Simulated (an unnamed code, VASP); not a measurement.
# ZnO (zincite) in two plane-wave programs

One calculation is typed for both programs; each brings its own data sets and cutoff. How far apart do they land? The cell is taken from a series of runs on this material, whose earlier steps may have relaxed or scaled it; both programs get it as it stands.

Method: plane waves, with VASP 6.6.1 beside it; single point at r2SCAN with rVV10, in the unnamed code.

## (1) The structure

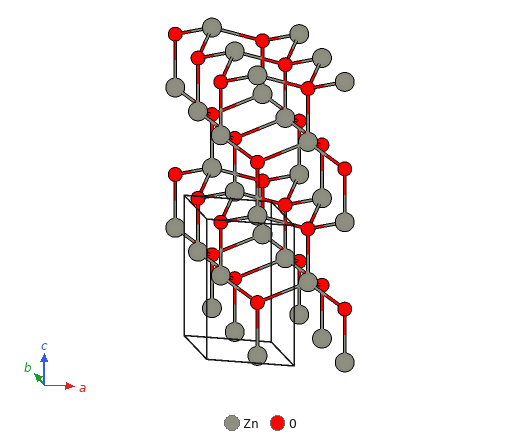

Start, viewed slightly off an axis; zinc grey, oxygen red. 2×3×2 cells are drawn. Some periodic images of atoms are drawn too.

## (2) VASP: single point, r2SCAN with rVV10

A single point gives forces, pressure and levels at one fixed geometry, so differences don't come from the geometry; what else differs is listed under the comparison.

Lines of VASP's logs that name or quote its potential files are left out.

Contents of INCAR:

```
SYSTEM = ZnO
PREC = Accurate
ENCUT = 670
EDIFF = 1E-06
NELM = 100
ISMEAR = -5
SIGMA = 0.1
LREAL = .FALSE.
ALGO = Normal
METAGGA = R2SCAN
LUSE_VDW = .TRUE.
IVDW_NL = 2
BPARAM = 11.95
CPARAM = 0.0093
LASPH = .TRUE.
NBANDS = 32
LORBIT = 11
LWAVE = .FALSE.
LCHARG = .FALSE.
KPAR = 2
ISIF = 2
```

Contents of POSCAR:

```
ZnO
1.0
    3.2335807289      0.0000000000      0.0000000000
   -1.6167903645      2.8003630564      0.0000000000
    0.0000000000      0.0000000000      5.2065965983
Zn O
2 2
Direct
    0.3333333333      0.6666666667      0.4994298289
    0.6666666667      0.3333333333      0.9994298289
    0.6666666667      0.3333333333      0.3795801711
    0.3333333333      0.6666666667      0.8795801711
```

Contents of KPOINTS:

```
Automatic mesh
0
Gamma
12 12 7
0 0 0
```

PAW data sets: Zn_sv_GW and O_GW (PBE family, release 64).

Started as:

```
> mpirun -np 2 vasp_std
```

Numbers of over 12 decimals in the logs are rounded to 6 here.

The log of the run:

```text
[banner, memory and clock lines left out]
running    2 mpi-ranks, on    1 nodes
 distrk:  each k-point on    1 cores,    2 groups
 distr:  one band on    1 cores,    1 groups

 POSCAR found type information on POSCAR ZnO
 POSCAR found :  2 types and       4 ions
|                                                                             |
|               ----> ADVICE to this user running VASP <----                  |
|                                                                             |
|     You have switched on vdW-DFT.                                           |
|     This routine was written and supplied by Jiri Klimes. We recommend      |
|     that you carefully read and cite the following publications:            |
|       J. Klimes, D.R. Bowler, A. Michelides                                 |
|          J. Phys.: Cond Matt. 22 022201 (2010)                              |
|       J. Klimes, D.R. Bowler, A. Michelides                                 |
|          Phys. Rev. B. 83, 195131 (2011)                                    |
|     and references therein.                                                 |
|                                                                             |

|                                                                             |
|               ----> ADVICE to this user running VASP <----                  |
|                                                                             |
|     You enforced a specific xc type in the INCAR file but a different       |
|     [... a line on the potential file left out ...]
|     I HOPE YOU KNOW WHAT YOU ARE DOING!                                     |
|                                                                             |

 LDA part: xc-table for (None), standard interpolation
 POSCAR, INCAR and KPOINTS ok, starting setup
 FFT: planning ... GRIDC
 FFT: planning ... GRID_SOFT
 FFT: planning ... GRID
 WAVECAR not read
 entering main loop
       N       E                     dE             d eps       ncg     rms          rms(c)
Total rVV10 correction in eV:      1.5889366    52.0000454
Total rVV10 correction in eV:      1.5889366    52.0000454
DAV:   1     0.960704632155E+03    0.96070E+03   -0.35604E+04  7688   0.107E+04
DAV:   2     0.782839962176E+02   -0.88242E+03   -0.85700E+03  9328   0.222E+03
DAV:   3    -0.417584275891E+02   -0.12004E+03   -0.11905E+03  9720   0.812E+02
DAV:   4    -0.470479047452E+02   -0.52895E+01   -0.52817E+01  8392   0.125E+02
DAV:   5    -0.473162818911E+02   -0.26838E+00   -0.26819E+00  7672   0.252E+01    0.858E+00
Total rVV10 correction in eV:      1.6279073    52.0000459
Total rVV10 correction in eV:      1.6279073    52.0000459
DAV:   6    -0.347178101287E+02    0.12598E+02   -0.78746E+00  9592   0.323E+02    0.382E+00
Total rVV10 correction in eV:      1.6466742    52.0000460
Total rVV10 correction in eV:      1.6466742    52.0000460
DAV:   7    -0.347622676006E+02   -0.44457E-01   -0.42426E+00  7848   0.139E+02    0.233E+00
Total rVV10 correction in eV:      1.6470759    52.0000460
Total rVV10 correction in eV:      1.6470759    52.0000460
DAV:   8    -0.347686629211E+02   -0.63953E-02   -0.17977E-01  8912   0.295E+01    0.136E+00
Total rVV10 correction in eV:      1.6605696    52.0000460
Total rVV10 correction in eV:      1.6605696    52.0000460
DAV:   9    -0.347852006216E+02   -0.16538E-01   -0.86342E-02  8912   0.186E+01    0.586E-01
Total rVV10 correction in eV:      1.6606497    52.0000460
Total rVV10 correction in eV:      1.6606497    52.0000460
DAV:  10    -0.347826875392E+02    0.25131E-02   -0.40868E-02  9624   0.125E+01    0.410E-01
Total rVV10 correction in eV:      1.6608564    52.0000460
Total rVV10 correction in eV:      1.6608564    52.0000460
DAV:  11    -0.347805744878E+02    0.21131E-02   -0.95114E-03  8280   0.318E+00    0.591E-02
Total rVV10 correction in eV:      1.6611724    52.0000460
Total rVV10 correction in eV:      1.6611724    52.0000460
DAV:  12    -0.347806632174E+02   -0.88730E-04   -0.92895E-04  9144   0.233E+00    0.426E-02
Total rVV10 correction in eV:      1.6613438    52.0000460
Total rVV10 correction in eV:      1.6613438    52.0000460
DAV:  13    -0.347806335167E+02    0.29701E-04   -0.19326E-04  8392   0.682E-01    0.912E-03
Total rVV10 correction in eV:      1.6612888    52.0000460
Total rVV10 correction in eV:      1.6612888    52.0000460
DAV:  14    -0.347806207171E+02    0.12800E-04   -0.44185E-06  4672   0.256E-01    0.401E-03
Total rVV10 correction in eV:      1.6612667    52.0000460
Total rVV10 correction in eV:      1.6612667    52.0000460
DAV:  15    -0.347806188790E+02    0.18381E-05   -0.20690E-06  3728   0.180E-01    0.115E-03
Total rVV10 correction in eV:      1.6612604    52.0000460
Total rVV10 correction in eV:      1.6612604    52.0000460
DAV:  16    -0.347806181496E+02    0.72940E-06   -0.13995E-06  4024   0.593E-02
Total rVV10 correction in eV:      1.6612594    52.0000460
Total rVV10 correction in eV:      1.6612594    52.0000460
Total rVV10 correction in eV:      1.6612583    52.0000460
Total rVV10 correction in eV:      1.6612583    52.0000460
   1 F= -.34780618E+02 E0= -.34780618E+02  d E =0.000000E+00
```

Parts of OUTCAR (step 2):

```text
ion  position               nearest neighbor table
   1  0.333  0.667  0.499-   3 1.97   3 1.97   3 1.97   4 1.98
   2  0.667  0.333  0.999-   4 1.97   4 1.97   4 1.97   3 1.98
   3  0.667  0.333  0.380-   1 1.97   1 1.97   1 1.97   2 1.98
   4  0.333  0.667  0.880-   2 1.97   2 1.97   2 1.97   1 1.98

  LATTYP: Found a hexagonal cell.
 ALAT       =     3.2335807289
 C/A-ratio  =     1.6101644075

 Subroutine GETGRP returns: Found 12 space group operations
 (whereof  6 operations were pure point group operations)

The static configuration has the point symmetry C_3v.
 The point group associated with its full space group is C_6v.

 Found     76 irreducible k-points:

   k-points           NKPTS =     76   k-points in BZ     NKDIM =     76   number of bands    NBANDS=     32

   dimension x,y,z NGX =    28 NGY =   28 NGZ =   48
   dimension x,y,z NGXF=    56 NGYF=   56 NGZF=   96

   ENCUT  =  670.0 eV  49.24 Ry    7.02 a.u.   6.82  6.82 10.99*2*pi/ulx,y,z

   NELECT =      52.0000    total number of electrons

 k-points in reciprocal lattice and weights: Automatic mesh
   0.00000000  0.00000000  0.00000000       0.001
   0.08333333  0.00000000  0.00000000       0.006
   0.16666667  0.00000000  0.00000000       0.006
   0.25000000  0.00000000  0.00000000       0.006
   0.33333333  0.00000000  0.00000000       0.006
   0.41666667  0.00000000  0.00000000       0.006
   0.50000000  0.00000000  0.00000000       0.003
   0.08333333  0.08333333  0.00000000       0.006
   0.16666667  0.08333333  0.00000000       0.012
[...]
0.33333333  0.25000000  0.42857143       0.024
   0.33333333  0.33333333  0.42857143       0.004

 average (electrostatic) potential at core
       1 -83.9161       2 -83.9161       3 -75.0412       4 -75.0412

 E-fermi :   2.9791

 k-point     1 :       0.0000    0.0000    0.0000
  band No.  band energies     occupation
    ...
     22       1.9196      2.00000
     23       1.9196      2.00000
     24       2.6333      2.00000
     25       2.7338      2.00000
     26       2.7338      2.00000
     27       3.9235      0.00000
     28       8.5867      0.00000
     29      11.5220      0.00000
     30      16.4663      0.00000
     31      16.4663      0.00000
    ...

 k-point     2 :       0.0833    0.0000    0.0000
  band No.  band energies     occupation
    ...
     22       1.6640      2.00000
     23       1.8224      2.00000
     24       2.3018      2.00000
     25       2.5865      2.00000
     26       2.6815      2.00000
     27       4.4484      0.00000
     28       8.8892      0.00000
     29      11.5118      0.00000
     30      15.6306      0.00000
     31      16.5429      0.00000
    ...

 k-point     3 :       0.1667    0.0000    0.0000
  band No.  band energies     occupation
    ...
     22       1.0046      2.00000
     23       1.5581      2.00000
     24       1.6540      2.00000
     25       2.4432      2.00000
     26       2.5339      2.00000
     27       5.3821      0.00000
     28       9.6364      0.00000
     29      11.4769      0.00000
     30      14.2487      0.00000
     31      16.1540      0.00000
    ...

  Total       -0.4161577     -0.4161577     -0.4395990      0.0000000      0.0000000      0.0000000
  in kB      -14.1421867    -14.1421867    -14.9387868      0.0000000      0.0000000      0.0000000
  external PRESSURE =     -14.4077201 kB  Pullay stress =       0.0000000 kB

  energy-cutoff  :      670.00
  volume of cell :       47.15
      direct lattice vectors                 reciprocal lattice vectors
     3.233580729  0.000000000  0.000000000     0.309254688  0.178548277  0.000000000
    -1.616790364  2.800363056  0.000000000     0.000000000  0.357096555  0.000000000
     0.000000000  0.000000000  5.206596598     0.000000000  0.000000000  0.192064044

 POSITION                                       TOTAL-FORCE (eV/Angst)
 -----------------------------------------------------------------------------------
     -0.00000      1.86691      2.60033         0.000000     -0.000000     -0.003142
      1.61679      0.93345      5.20363        -0.000000      0.000000     -0.003142
      1.61679      0.93345      1.97632         0.000000     -0.000000      0.003142
     -0.00000      1.86691      4.57962         0.000000     -0.000000      0.003142
 -----------------------------------------------------------------------------------
    total drift:                                0.000000     -0.000000     -0.088283

  FREE ENERGIE OF THE ION-ELECTRON SYSTEM (eV)
  ---------------------------------------------------
  free  energy   TOTEN  =       -34.7806181496 eV

  energy  without entropy=      -34.7806181496  energy(sigma->0) =      -34.78061815

 total charge
# of ion       s       p       d       f       tot
--------------------------------------------------
    1        2.221   6.191   9.535   0.008  17.955
    2        2.221   6.191   9.535   0.008  17.955
    3        1.524   3.442   0.000   0.000   4.966
    4        1.524   3.442   0.000   0.000   4.966
--------------------------------------------------
tot          7.491  19.266  19.070   0.015  45.843

[... 3 further parts left out ...]
```

The run ends at a pressure of -1.44 GPa, with forces up to 0.0031 eV/Å.

## (3) the unnamed code: single point, r2SCAN with rVV10

The unnamed code runs on its default PAW (the set named soft_2) files.

The same cell, functional, mesh and smearing now go to the unnamed code, which takes its cutoff from its data sets.

Contents of input.yaml:

```yaml
crystal:
  lattice:
    - [3.2335807289, 0.0, 0.0]
    - [-1.6167903645, 2.8003630564, 0.0]
    - [0.0, 0.0, 5.2065965983]
  atoms:
    - { symbol: Zn, position: [0.3333333333, 0.6666666667, 0.4994298289] }
    - { symbol: Zn, position: [0.6666666667, 0.3333333333, 0.9994298289] }
    - { symbol: O, position: [0.6666666667, 0.3333333333, 0.3795801711] }
    - { symbol: O, position: [0.3333333333, 0.6666666667, 0.8795801711] }
hamiltonian:
  xc: r2scan
  pseudopotentials: { kind: paw }
  dispersion: rvv10
kpoints:
  mp_grid: { grid: [12, 12, 7] }
scf:
  occupations: { method: tetrahedron }
output:
  forces: true
  stress: true
```

Started as:

```
> dft run input.yaml --threads 2 --pin off --max-ram 4608MiB --backend cpu --events-out ev --progress --plain --runs-dir out
```

The log of the run:

```text
Warning: output.forces, output.stress, relax.cell or npt_langevin: where a Kohn–Sham band that disperses or a degenerate level is filled in part under the method tetrahedron, the forces or the stress that this run publishes need not agree with its energy (scf.occupations.method in the input reference, under Limitations); prefer a smearing scheme for the forces or the stress
Engine: dft, aarch64-unknown-linux-gnu
Pseudopotentials: kind: paw
Pseudopotential: Zn, paw, valence charge 12, recommended cutoff 500 eV (meta_gga), Zn.paw
Pseudopotential: O, paw, valence charge 6, recommended cutoff 500 eV (meta_gga), O.paw
Functional definition: r2SCAN+rVV10
  parameter k0 = 0.174
  parameter k1 = 0.065
  parameter a1 = 4.9479
  exchange = r2scan_x(k0 = k0, k1 = k1, a1 = a1)
  correlation = r2scan_c + rvv10(11.95, 0.0093)
Crystal: 4 atoms, lattice volume = 47.147 Å³
Basis set: ecut = 500 eV, 1165 PW (Γ), exchange–correlation on 108×108×180 points (64 copies of the dense FFT grid, shifted against one another)
Bands: 22, of which v1, the nominal top of the filled ones, is band 18 counted from 1 (17 counted from 0)
Symmetry: 12 space group operations
Space group: P63mc (ITA 186), of the structure as read, at distance tolerance 3.6e-5 Å
k-points: 76 of 1008 (time reversal used)
Non-local potential: Zn, projectors of the file, l = 0: 2, l = 1: 2, l = 2: 3, l = 3: 1
Non-local potential: O, projectors of the file, l = 0: 2, l = 1: 2, l = 2: 1
PAW form: soft (Blöchl's): semilocal exchange-correlation on the pseudo side does not see the compensation charge
rVV10 density: all electrons in the spheres
PAW frozen core: Zn, regenerated for the run's functional (the file was generated under x = pbe(κ = 0.804, μ = 0.219515), c = pbe(β = 0.066725))
PAW frozen core: O, regenerated for the run's functional (the file was generated under x = pbe(κ = 0.804, μ = 0.219515), c = pbe(β = 0.066725))
PAW one-centre angular grid: Zn, 590 points (default); XC on 261 of its mesh's 2673 points in the sphere
PAW one-centre angular grid: O, 302 points (default); XC on 160 Gauss nodes
Initial density: superposition of atomic densities (neutral atoms: chi_scale 0, normalization atom), corrected by the library's trained network
Initial wavefunctions: pseudopotential atomic-orbital guess
Functional: x = r2scan, c = r2scan + rvv10(b = 11.95, C = 0.0093); τ floored in thin density (d = 2e-4 eV/Å³)
SCF iter   1: F=—  HF=-7787.037273 eV  |F-HF|=—  |Δ(HF+E_count)|=         —  Δρ=1.88e-2  dr2=7.54e-2  dr2_τ=9.32e-2  ethr=1.77e-3  ⟨swp⟩=5.9  Hψ=7539  notcnv=0
preconditioner: auto → Resta (q_TF=auto, 2.608 Å⁻¹)  ε∞=6.6  [insulator: Δε(μ)=1.296 eV  Ē_g=13.664 eV  n_scr=22 (ndim 8)  ℏωp=32.4 eV  f_vac=0.036  ε∞_Penn≈6.6]
SCF iter   2: F=—  HF=-7787.067569 eV  |F-HF|=—  |Δ(HF+E_count)|=   3.03e-2  Δρ=4.58e-3  dr2=7.94e-3  dr2_τ=5.70e-4  ethr=2.10e-4  ⟨swp⟩=2.5  Hψ=3840  notcnv=0
SCF iter   3: F=—  HF=-7787.065096 eV  |F-HF|=—  |Δ(HF+E_count)|=   2.47e-3  Δρ=4.47e-3  dr2=4.49e-3  dr2_τ=1.74e-4  ethr=2.20e-5  ⟨swp⟩=2.1  Hψ=3197  notcnv=0
SCF iter   4: F=—  HF=-7787.064351 eV  |F-HF|=—  |Δ(HF+E_count)|=   7.45e-4  Δρ=1.32e-3  dr2=5.38e-4  dr2_τ=1.53e-5  ethr=1.25e-5  ⟨swp⟩=2.0  Hψ=1976  notcnv=0
SCF iter   5: F=—  HF=-7787.064252 eV  |F-HF|=—  |Δ(HF+E_count)|=   9.90e-5  Δρ=2.67e-4  dr2=1.80e-5  dr2_τ=2.92e-6  ethr=1.49e-6  ⟨swp⟩=2.9  Hψ=3304  notcnv=0
SCF iter   6: F=—  HF=-7787.064266 eV  |F-HF|=—  |Δ(HF+E_count)|=   1.40e-5  Δρ=1.12e-4  dr2=6.76e-6  dr2_τ=2.40e-7  ethr=5.01e-8  ⟨swp⟩=2.1  Hψ=3169  notcnv=0
SCF iter   7: F=—  HF=-7787.064265 eV  |F-HF|=—  |Δ(HF+E_count)|=   1.33e-6  Δρ=2.33e-5  dr2=1.93e-7  dr2_τ=3.09e-8  ethr=1.88e-8  ⟨swp⟩=2.2  Hψ=3216  notcnv=0
SCF iter   8: F=-7787.064265 eV  HF=-7787.064265 eV  |F-HF|=3.06e-8  |Δ(HF+E_count)|=   2.15e-8  Δρ=1.02e-5  dr2=4.41e-8  dr2_τ=1.75e-9  ethr=2.78e-10  ⟨swp⟩=4.0  Hψ=5837  notcnv=0
SCF 1 converged in 8 iterations: F = -7787.064265 eV  dr2 = 4.41e-8
  greatest PAW one-centre occupation: 0.987 electrons in one spin orbital (limit 2), on the Zn atom at site 0 (counted from 0), in its partial waves of l = 2
SCF converged after 8 iterations
Stability not checked: this state was not tested for a lower state beside it, because cold or Methfessel-Paxton smearing, or corrected tetrahedra, fill the levels in a way that the test cannot read (fill_not_monotonic; see scf.lower_state_search)
Free energy (F): -7787.064265 eV
Harris-Foulkes:  -7787.064265 eV  (|F-HF|=3.06e-8)
Internal energy: -7787.064265 eV  (E = F + TS)
E sigma→0 (E₀):  -7787.064265 eV
Fermi energy:    6.985443 eV
--- Per-component energies (eV) ---
  E_band       = 50.042847
  E_kinetic    = 612.577465
  E_local      = -4001.039808  (includes V_loc(G=0)·N_el)
  E_nonlocal   = 1342.018635
  E_hartree    = 1650.563786
  E_xc         = -389.980933
  E_vxc        = -314.921539  (∫ρ·V_xc dr)
  E_paw        = -4028.616615  (= ΣΔE_a)
  E_vpaw       = -908.863863  (= ΣTr[D̂ρ^β])
  E_aug_tail   = 0.001509  (compensation charges beyond the density's cutoff)
  E_vtau       = 19.139306  (kinetic-family band-sum trace: ∫τ·v_τ [+ j·A + Jᵃ·Aᵃ] dr)
  E_ewald      = -2972.159184
  E_core_change = -0.429119  (= ΣΔE_core)
  E_smearing   = -0.000000  (= −TS)
  E_closure    = -0.000000  (closes the sum)
  Σ components = -7787.064265   (vs F -7787.064265, Δ=0.00e0)
--- Forces (eV/Å), atoms counted from 1 ---
  atom   1  Zn     0.00000000    -0.00000000     0.01521477
  atom   2  Zn    -0.00000000     0.00000000     0.01521477
  atom   3  O      0.00000000    -0.00000000    -0.01524960
  atom   4  O      0.00000000     0.00000000    -0.01524960
  max |Σ_I F_I| component: 6.96e-5 eV/Å
--- Stress (GPa, compression-positive) ---
       -1.034134       0.000000      -0.000000
        0.000000      -1.034134       0.000000
       -0.000000       0.000000      -1.177879
  P = ⅓ Tr σ = -1.0820 GPa (-10.820 kbar)
--- Band table (eV; the first three rows and the last of 76) ---
  k-point 0: bands = [... 14 lower, 6.1701, 6.8841, 6.9854, 6.9854, 8.1668, 12.8331, 15.7655, 20.7216]
  k-point 1: bands = [... 14 lower, 6.2113, 6.4839, 6.9461, 6.9461, 8.6368, 12.6293, 15.9468, 20.7207]
  k-point 2: bands = [... 14 lower, 6.3266, 6.3266, 6.8354, 6.8354, 9.4948, 12.0853, 16.4583, 19.7340]
  k-point 75: bands = [... 14 lower, 4.0082, 4.4380, 5.6591, 5.6591, 15.3865, 15.4974, 15.6542, 15.6542]
```

Run time: 8.7 s. Hardware: 2 threads of Arm Neoverse V2, shared host; peak memory 0.55 GiB.

In the SCF lines HF is the Harris–Foulkes energy and dr2 the Hartree energy of the density residual, in eV; the loop may stop once dr2 is under the threshold and the program's other checks hold. Hψ counts applications of the Hamiltonian.

The run ends at a pressure of -1.08 GPa, with forces up to 0.015 eV/Å.

## (4) Comparison

Known differences besides the PAW data sets themselves: VASP keeps PBE cores, the unnamed code makes them for the functional; the data sets hold 36 valence electrons in the unnamed code (default PAW (the set named soft_2) files) and 52 in VASP; the cutoff is 500 eV in the unnamed code and 670 eV in VASP. Total energies have different zeros and are not compared.

Compared:

```
              quantity  unnamed  VASP  difference
        pressure (GPa)   -1.08  -1.44       +0.36
gap on the k mesh (eV)   1.181  1.190      -0.008
```

At this near-relaxed geometry the largest component of a force difference is 18 meV/Å. The unnamed code's pressure holds a Pulay correction of 0.10 GPa; VASP's holds none.

## (5) Further runs

How far does this hang on the set-up? Further runs change one program's set-up at a time, as the table lists.

```
                                                       run  difference in gap on the k mesh (eV)
                                                  as above                               -0.0084
VASP with the data sets Zn and O_h and a cutoff of 1230 eV                               -7.6e-4
```

## (6) Outcome

```
difference in gap on the k mesh (single point, r2SCAN with rVV10) : -0.0084 eV
r.m.s. force difference (single point, r2SCAN with rVV10)         : 11 meV/Å
```

What this shows: The r.m.s. force difference is 11 meV/Å (single point, r2SCAN with rVV10), within the 12 meV/Å picked in this series as the mark of a large difference. For single point, r2SCAN with rVV10: with VASP with the data sets Zn and O_h and a cutoff of 1230 eV the difference in gap on the k mesh shrinks in size, from -0.0084 to -7.6e-4 eV. Differences of this kind measure data sets and numerical settings, not the functional's error against experiment.

[Lines on the potential files, build, host, timing and source positions are cut from VASP's logs without a mark.]

[Logs are printed without paths, hosts, clocks, repeated set-up lines and the standing remarks that a program may print on its own settings, such as how far it seeks lower states.]

[Hosts, paths, dates, database ids (printed as entryN), source tags and the programs' standing remarks are cut or masked in the printed files.]
